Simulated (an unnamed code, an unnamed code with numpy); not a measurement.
## SnO2 (Cassiterite): strain of the first free axis against imposed strain, fitted and tested on a withheld row

System: SnO2 (Cassiterite), 2 Sn and 4 O in the cell. From the study “SnO2 (Cassiterite) under biaxial strain, [001] free”.

Method: DFT r2SCAN, scalar-relativistic, plane waves, PAW; PAW set soft_1 (unnamed code). Settings shared by all rows: cutoff 600 eV, 6×6×8 k-mesh. Under compression the gap changes by +106 meV for each per cent of compression (line through 5 points, worst residual 1 meV). Under tension the gap changes by -97 meV for each per cent of tension (line through 5 points, worst residual 2 meV). Semilocal functionals usually give gaps that are too small, and light masses that are too light along with them. Spin–orbit coupling is left out, which can shift and split bands of the heavier elements.

In-plane strain imposed, axis [001] free.

Results; the value marked ? is withheld:

| imposed strain | strain of the first free axis |
| --- | --- |
| -0.02 | 0.01503 |
| -0.015 | 0.01105 |
| -0.01 | 0.00722 |
| -0.005 | 0.00353 |
| 0 | 0.00000 |
| 0.005 | -0.00340 |
| 0.01 | -0.00665 |
| 0.015 | -0.00976 |
| 0.02 | ? |

Q: Choose a law, fit it, and give the withheld strain of the first free axis (imposed strain = 0.02).

**Law.** Within linear elasticity a free axis answers in proportion to the imposed strain x; a constant takes up the residual stress of the start and a quadratic term the anharmonic part. In symbols, η = c0 + c1 x + c2 x².

**Fit.** Least squares on 8 rows gives c0 = -5.3571e-6, c1 = -0.693643 and c2 = 2.9.

| imposed strain | computed | fit | computed − fit |
| --- | --- | --- | --- |
| -0.02 | 0.01503 | 0.015028 | 0.000002 |
| -0.015 | 0.01105 | 0.011052 | -0.000002 |
| -0.01 | 0.00722 | 0.007221 | -0.000001 |
| -0.005 | 0.00353 | 0.003535 | -0.000005 |
| 0 | 0.00000 | -0.000005 | 0.000005 |
| 0.005 | -0.00340 | -0.003401 | 0.000001 |
| 0.01 | -0.00665 | -0.006652 | 0.000002 |
| 0.015 | -0.00976 | -0.009758 | -0.000002 |

The ratio is c1 = -0.694.

**Prediction.** At imposed strain = 0.02 the law predicts -0.012718. The computed value is -0.01273, 0.000012 below the prediction (0.1 % of it). The row lies beyond the fitted rows, so this is an extrapolation. The miss is 3.8 times the rms residual of the fit, 0.000003.

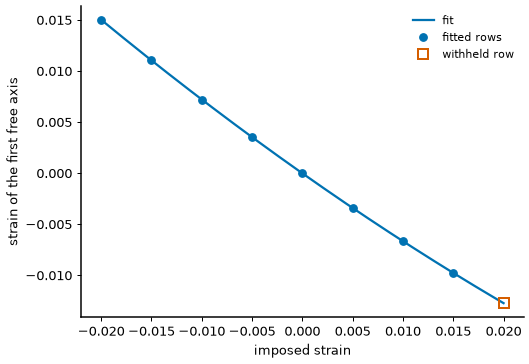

The rows, the fitted law and the withheld row.

Measured cost of this study's runs, whether or not they are used above (unnamed code, r2SCAN, SnO2, 6 atoms, cutoff 600 eV), all on 4 threads of Intel Xeon at 2.70GHz, shared host:

| run | k-mesh | dense mesh | runs | wall time |
| --- | --- | --- | --- | --- |
| SCF | 4×4×6 | – | 1 | 5 s |
| cell relaxation | 6×6×8 | – | 2 | 16 to 40 s each |
| relaxation of atoms | 6×6×8 | – | 18 | 17 to 31 s each |
| SCF, dense-mesh levels and bands, from a saved state | 6×6×8 | 8×8×10 | 7 | 11 to 16 s each |
| SCF and states at listed k-points, from a saved state | 6×6×8 | – | 9 | 11 to 15 s each |
| SCF, dense-mesh levels and bands, from a saved state | 6×6×8 | 6×6×10 | 2 | 9.7 to 12 s each |

Each time is that of one step. Some steps read the files of earlier runs, which need not all be listed here.

[Hosts, paths, dates, database ids (printed as entryN), source tags and the programs' standing remarks are cut or masked in the printed files.]
